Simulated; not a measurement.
# Infrared lines of CaS

Oldhamite (CaS) in the cubic space group Fm3̄m, a = 5.712 Å. The modes were computed with PBE by linear response, at the computed lattice constants. Each line is drawn with a width of 6 cm⁻¹, chosen for the plot; the lines are those of transverse modes, and the longitudinal ones of polar modes lie higher.

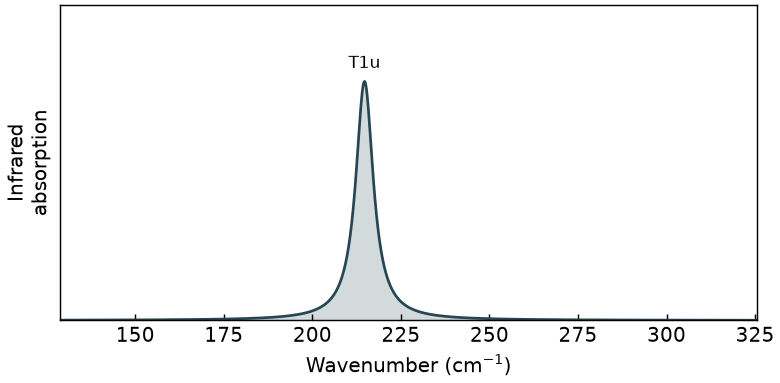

With two atoms in the primitive cell there are 3 optical modes. The two transverse ones lie at 214.7 cm⁻¹; the longitudinal one is lifted by its electric field. The vibrations raise the dielectric constant from 4.99 (electrons alone) to 12.18. By the Lyddane–Sachs–Teller relation the longitudinal partner of the single infrared mode then lies at 336 cm⁻¹.

Measured cost: 9.3 s on 4 threads of Arm Neoverse V1, shared host (DFPT phonons, PBE, CaS, 2 atoms, k-mesh 8×8×8, cutoff 420 eV).
